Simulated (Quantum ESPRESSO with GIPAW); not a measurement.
# ¹³C MAS NMR of C₂H₃N from first principles

C₂H₃N in the orthorhombic space group Cmc2₁. The magnetic shielding tensors come from a GIPAW calculation (PBEsol, Quantum ESPRESSO), after the atoms had been relaxed in the given cell. No reference is used here: the axis counts from the most shielded site, C(2). The spectrum is drawn from the tensors for spinning at 10 kHz in 18.8 T, with lines 1.2 ppm wide; couplings between nuclei are left out.

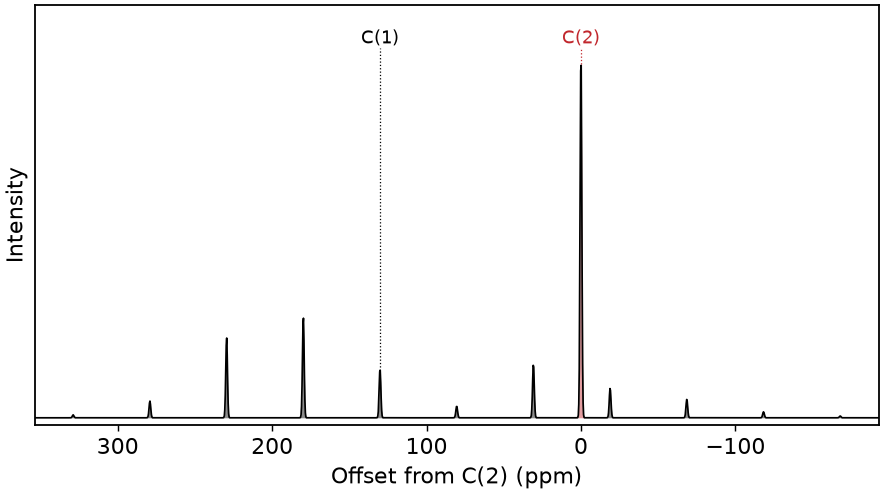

```
site                           neighbours  atoms in the computed cell  offset (ppm)
C(1)    one N and one C at 1.17 to 1.44 Å                           2         130.1
C(2)  one C and three H at 1.10 to 1.44 Å                           2           0.0
```

A line together with its sidebands counts the atoms of its site, here 1 : 1 from left to right. C(2) is the most shielded site and therefore stands farthest to the right. The lines at multiples of 49.7 ppm to either side of a main line are spinning sidebands; faster spinning would move them out and weaken them.

Measured cost of this study's runs, whether or not they are used above (PBEsol, H3C2N, 12 atoms, k-mesh 4×4×2, cutoff 55 Ry), all on 4 MPI ranks of Arm Neoverse V1, shared host:

| program | run | wall time |
| --- | --- | --- |
| Quantum ESPRESSO's pw.x | SCF | 18 s |
| Quantum ESPRESSO's gipaw.x | NMR shieldings | 2.3 min |

Each time is that of one step. Some steps read the files of earlier runs, which need not all be listed here.

[This study's Quantum ESPRESSO runs used a patched development version (8.0dev).]
